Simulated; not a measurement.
# V_O (−1) in a 48-atom cell of ThGeO4 (I4_1/amd), part 2 of 2

Aim: the structure, spin and electronic states of V_O in ThGeO4 (I4_1/amd) with charge −1. The model is a cell of 48 host atoms with 1 O taken out.

Plane-wave PAW DFT, PBEsol; relaxation and single points of a defect supercell at fixed charge in a uniform background.

So far: Starting point; Geometry, PBEsol.

### 3. Single point on the relaxed structure

Level of this step: plane-wave PAW DFT, PBEsol; single point of a charged defect supercell on the structure relaxed with PBEsol.

The relaxed structure is kept and the sampling changed to a 2×2×2 shifted mesh. This run also reports how far each state near the gap is spread, and the spin density at the nuclei.

The sampling is now a 2×2×2 shifted mesh.

Contents of qm1_M1.point/input.yaml:

```yaml
crystal:
  checkpoint: "../qm1_M1.relax.run"
  host: checkpoint
total_charge: -1
basis:
  ecutwfc: 420
  xc_grid: 2
hamiltonian:
  xc: pbesol
kpoints:
  mp_grid: { grid: [2, 2, 2], shift: [0.5, 0.5, 0.5] }
magnetization:
  spin_polarized: true
  initial_magnetization: 1
  spin_locking: { lock_magnetization: hard }
scf:
  occupations: { method: fermi_dirac, width: 0.01 }
  max_iter: 60
output:
  forces: true
  eigenvalues: true
  charged_corrections:
    epsilon: [3.93, 3.93, 4.27]
    static_epsilon: [14.55, 14.55, 13.71]
    defect_position: [0.319172, 0.501795, 0.498205]
  eigenstates: { localisation: true }
  populations: true
  efg: {}
checkpoint:
  read: "../qm1_M1.relax.run"
  write: "../qm1_M1.point.run"
  compress: false
  write_wavefunctions: false
  write_every: 100000
```

Started as:

```
$ dft run input.yaml --threads 4 --pin off --max-ram 7536MiB --backend cpu --events-out ev --progress --plain --runs-dir out
```

Numbers of over 12 decimals in the logs are rounded to 6 here.

What it wrote:

```text
[...]
crystal.checkpoint: the structure is that of <dir>, a `relax` run, at its step 7: its result, under pbesol at a charge of -1 e; 47 atoms read, 0 with a starting moment; crystal.structure_sha256 for this input is
Th: projections on atomic orbitals take those of the free atom [Xe 4f14 5d10] 5f0 6s2 6p6 6d2 7s2, of charge +0.00 (hamiltonian.pseudopotentials.projection_atoms); [...]
Th: output.efg is read without spin–orbit coupling, which moves field gradients at and beside such atoms by some per cent and up to a factor of two; PAW files take it under magnetization.noncollinear and magnetization.spin_orbit
[...]
Crystal: 47 atoms, lattice volume = 684.155 Å³
Basis set: ecut = 420 eV, 13357 PW (Γ), exchange–correlation on 144×144×144 points (8 copies of the dense FFT grid, shifted against one another)
Bands: 245, of which v1, the nominal top of the filled ones, is band 198 counted from 1 (197 counted from 0)
Symmetry: 1 space group operations
[...]
k-points: 4 of 8 (time reversal used)
[...]
Starting moments: Σ|m| = 1 μB on 47 of 47 sites; this step starts from the density that it was given
[...]
iter 1 solved again at ethr=2.58e-5 eV; its pass at ethr=3.10e-3 eV (dr2=1.02e-1 eV) is discarded
[...]
SCF iter  10: F=-155903.991664 eV  HF=-155903.991664 eV  |F-HF|=1.22e-9  |Δ(HF+E_count)|=   4.37e-9  Δρ=5.20e-7 (↑5.20e-7 ↓4.62e-7)  dr2=6.81e-9  dr2_m=2.78e-10  M=1.000 μB ∫|m|=1.054 μB  ethr=1.19e-11  ⟨swp⟩=3.4  Hψ=4465  notcnv=0
SCF 1 converged in 10 iterations: F = -155903.991664 eV  dr2 = 6.81e-9
[...]
SCF converged after 10 iterations
Stability checked in part: among states of this total moment the steps that led to this state did not find it unstable. No probe was made; neither looks for a lower state of another moment (fixed_total_moment; see scf.lower_state_search)
Magnetization: 1.0000 μB (198.0000 up, 197.0000 down)
Absolute magnetization: 1.0299 μB (∫|ρ↑−ρ↓|, with the PAW one-centre terms)
[...]
Per-site moments (μB) at R_I (Å): [(0.022380, 0.965716), (0.023180, 0.939278), (0.020999, 0.965667), [... 44 left out ...]
Free energy (F): -155903.991664 eV
[...]
Internal energy: -155903.991295 eV  (E = F + TS)
E sigma→0 (E₀):  -155903.991479 eV
Entropy (-TS):   -0.000369 eV (-0.008 meV/atom)
Fermi energy:    11.907539 (↑ 12.118884, ↓ 10.216401) eV
[...]
--- Forces (eV/Å), atoms counted from 1 ---
  atom   1  Th     0.09467056     0.01749721    -0.03979581
  atom   2  Th     0.01850875    -0.18792794     0.11743078
  [... 2 atoms left out ...]
  atom   5  Th     0.02402281     0.21903981    -0.19755548
  [... 9 atoms left out ...]
  atom  15  Ge    -0.01003688    -0.15139803    -0.09790631
  [... 3 atoms left out ...]
  atom  19  O      0.00743109     0.03468730    -0.09705531
  [... 1 atom left out ...]
  atom  21  O      0.14110969     0.04852747     0.05060630
  atom  22  O     -0.02216774    -0.04191318     0.09715055
  [... 2 atoms left out ...]
  atom  25  O      0.01165526    -0.03949921     0.11855250
  [... 7 atoms left out ...]
  atom  33  O      0.09922004     0.02878072     0.18781208
  [... 6 atoms left out ...]
  atom  40  O     -0.00317399     0.13669468     0.30436144
  [... 5 atoms left out ...]
  atom  46  O     -0.10202193     0.03527844     0.20283186
  [... 1 atom left out ...]
  max |Σ_I F_I| component: 2.06e-5 eV/Å
--- PAW observables at the nuclei: V_zz in 10²¹ V/m², potentials from the cell's mean, atoms counted from 1 ---
  [... 2 lines on atoms farther from the defect left out ...]
  atom   2  Th V_zz =   +33.568513   η = 0.2918   by run symmetry: allowed
            electrostatic potential = -20414.984655 V   contact ρ = 31035302.290678 e/Å³   contact ρ_s (e/Å³): all electrons +2.584758, valence +2.976385
  [... 4 lines on atoms farther from the defect left out ...]
  atom   5  Th V_zz =   +49.067402   η = 0.3944   by run symmetry: allowed
[...]
atom  15  Ge V_zz =   -14.821823   η = 0.2448   by run symmetry: allowed
[...]
atom  19  O  V_zz =    +5.677066   η = 0.0208   by run symmetry: allowed
[...]
atom  21  O  V_zz =    +8.512329   η = 0.1517   by run symmetry: allowed
[...]
atom  22  O  V_zz =    +8.407385   η = 0.0291   by run symmetry: allowed
[...]
atom  25  O  V_zz =    +8.387004   η = 0.0275   by run symmetry: allowed
[...]
atom  33  O  V_zz =    +6.338790   η = 0.1414   by run symmetry: allowed
[...]
atom  40  O  V_zz =    +8.780729   η = 0.1232   by run symmetry: allowed
[...]
atom  46  O  V_zz =    +6.333957   η = 0.1424   by run symmetry: allowed
[...]
F Makov-Payne    = n/a  (the rows are of the electrons' constant alone; dft place-levels tells what screens the charge)
[...]
--- Band table (eV; the first three rows and the last of 8) ---
[...]
[... further k-points left out ...]
--- Löwdin populations: 47 sites ---
  site symbol       q [e]    m [muB]
     0     Th     10.8859     0.0595
     1     Th     10.9573     0.0730
  [... 2 atoms left out ...]
     4     Th     10.9389     0.1062
  [... 9 atoms left out ...]
    14     Ge     13.2297     0.0193
  [... 3 atoms left out ...]
    18      O      6.5861     0.0012
  [... 1 atom left out ...]
    20      O      6.6239     0.0030
    21      O      6.6160     0.0049
  [... 2 atoms left out ...]
    24      O      6.6159     0.0049
  [... 7 atoms left out ...]
    32      O      6.5823     0.0019
  [... 6 atoms left out ...]
    39      O      6.6110     0.0164
  [... 5 atoms left out ...]
    45      O      6.5825     0.0029
  [... 1 atom left out ...]
  spilling = 0.003939 (of n_electrons = 395.000000)
```

It took 2.1 min on 4 threads of Arm Neoverse V1, shared host; peak memory 3.7 GiB; 7.9 min of CPU time.

The column dr2 measures how far the density is from self-consistency, as an energy; F and HF (Harris–Foulkes) agree once it is small.

Under PBEsol at a 2×2×2 shifted mesh the largest force component on this structure is 0.30 eV/Å, so it isn't at rest in these settings.

States next to the filling edge at the first k-point, on the run's own zero (eigenstates.tsv). The participation number counts the atoms that a state is spread over, of 47; bands count from 0.

```csv
spin,band,energy (eV),occupation,participation,largest share on,share
down,191,7.354,1.00,20.6,O19,0.13
down,192,7.387,1.00,22.7,O24,0.08
down,193,7.399,1.00,26.7,O43,0.06
down,194,7.436,1.00,21.2,O19,0.12
down,195,7.583,1.00,14.1,O46,0.14
down,196,8.655,1.00,5.2,Ge15,0.38
down,197,11.739,0.00,41.7,Ge12,0.05
down,198,12.415,0.00,27.7,Th5,0.08
down,199,12.482,0.00,24.5,Th5,0.10
down,200,12.576,0.00,24.6,Th8,0.08
down,201,12.680,0.00,18.9,Th5,0.14
up,192,7.375,1.00,21.8,O24,0.08
up,193,7.388,1.00,25.2,O43,0.07
up,194,7.427,1.00,20.2,O19,0.12
up,195,7.576,1.00,13.8,O46,0.15
up,196,8.626,1.00,5.3,Ge15,0.37
up,197,11.667,1.00,40.2,Ge12,0.05
up,198,12.332,0.00,23.4,Th5,0.12
up,199,12.435,0.00,25.9,Th5,0.09
up,200,12.531,0.00,24.6,Th8,0.08
up,201,12.638,0.00,16.8,Th5,0.15
up,202,12.693,0.00,18.5,Th2,0.13
```

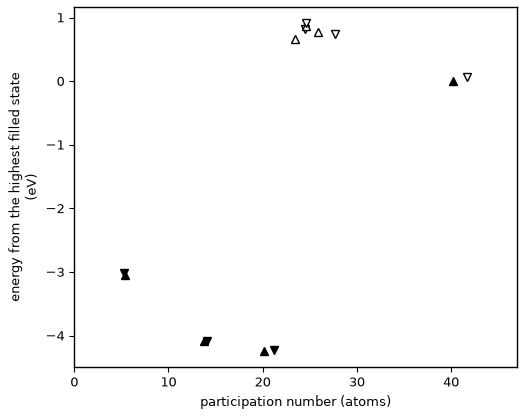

States next to the filling edge at the first k-point: energy against spread. Filled marks are occupied, open marks empty; triangles up and down are the spins.

Löwdin populations of the atoms near the centre, and their excess over far atoms of the same element, which can also hold differences between inequivalent host sites (the log counts sites from 0):

```csv
atom,distance from the centre (Å),electrons,excess
Ge15,1.46,13.230,0.651
Th5,2.42,10.939,0.058
Th2,2.54,10.957,0.076
O40,2.58,6.611,-0.005
O19,2.59,6.586,-0.030
O33,2.98,6.582,-0.034
O46,2.98,6.583,-0.034
O25,3.07,6.616,0.000
```

The atoms' spheres hold 0.43 of the 1 μB, none over 0.04 μB.

Isotropic hyperfine couplings from the contact spin densities (Fermi contact term with core polarisation, no dipolar part), the largest:

```csv
atom,isotope,distance from the centre (Å),contact spin density (e/Å³),A (MHz)
Ge12,73Ge,4.29,11.4,-264.8
Ge16,73Ge,4.76,5.04,-116.8
Ge14,73Ge,4.77,4.26,-98.7
Th5,229Th,2.42,3.46,73.8
O40,17O,2.58,0.819,-73.5
O27,17O,5.43,0.694,-62.3
O24,17O,5.43,0.693,-62.3
Ge13,73Ge,5.52,2.68,-62.0
Ge10,73Ge,3.60,2.65,-61.4
Th2,229Th,2.54,2.58,55.2
```

From the caveats of place-levels on the PBEsol run of this state at a 2×2×2 shifted mesh, each cut to its opening words:

- charge −1 (1 μB): it parts from the run at its places by a charge that spreads by about 2.5 Å along one vector (1.4 Å or more is wide), by its potential at epsilon [3.93, 3.93, [...]
- charge −1 (1 μB): a band-filling correction moves a carrier to the host's band edge, which changes its energy by -0.535 eV
- charge −1 (1 μB): the host's ions (past the first shell or, of a walk that freed a part, those that it held) aren't shown at rest: they stand up to 0.149 Å off their sites, 1.13 [...]
- charge −1 (1 μB): the far atoms show a dipole or second moment of the defect's charge, for which the correction takes or leaves out 1.021 eV: further moments aren't read, and [...]
- charge −1 (1 μB): its moments are held at its close (magnetization.spin_locking), by a field of 0.190 eV a Bohr magneton, and its energy and levels are of the state that this [...]

### 4. Summary of results

```
charge                                                                 : −1
total moment                                                           : 1.00 μB, locked in the input
energy gained in the first finished relaxation of this state as set up : 2.15 eV, from the randomly displaced start
largest displacement from the ideal sites                              : 0.32 Å
atoms nearest to the centre                                            : Ge 1.46, Th 2.42, Th 2.54, O 2.58, O 2.59, O 2.98, O 2.98 Å
states at the filling edge                                             : highest filled above lowest empty
```

**Reading.** At charge −1 the cell relaxes by 2.15 eV from its start (a figure that depends in part on that start) in its first finished relaxation; after the last one (PBEsol) atoms stand up to 0.32 Å from the ideal sites. place-levels (PBEsol) holds charge −1 at 1 μB, and puts (0/−1) at 3.95 eV (with band filling) above the valence top, with a gap of 3.90 eV. The energy fell by 2.150 eV from the randomly displaced start; against the sites as typed, Ge15 ends farthest off, by 0.32 Å, once the mean shift is taken out. Against a neutral run at the same places, place-levels reads the difference in charge as wide (2.45 Å where it is widest against the cell, wide from 1.40 Å); the carrier so read can be that of either run. Under PBEsol at a 2×2×2 shifted mesh, the highest filled level lies above the lowest empty one, over k-points or spin channels, under a smearing of 0.01 eV. Under PBEsol at a 2×2×2 shifted mesh, the place-levels run that reads this state adds a band-filling term of -0.54 eV, which it does where it finds carriers beyond a band edge of the host. Under PBEsol the spin or a carrier reads as spread out; as far as it is, those hyperfine couplings shrink as the cell grows and aren't those of a centre alone. Limits: PBEsol makes the gap too small and tends to spread out bound carriers; spin–orbit coupling, which can matter with heavy atoms, is left out; force components of up to 0.30 eV/Å remain in a run at the final settings.

[Logs are printed without paths, hosts, clocks, repeated set-up lines and the standing remarks that a program may print on its own settings, such as how far it seeks lower states.]

[Hosts, paths, dates, database ids (printed as entryN), source tags and the programs' standing remarks are cut or masked in the printed files.]

[A defect's name tells the site on which it was built; relaxed atoms can leave that site.]

[For some hosts the program warned that the k-mesh of the response run may be too coarse for force constants and the static dielectric constant; such warnings are not shown here.]
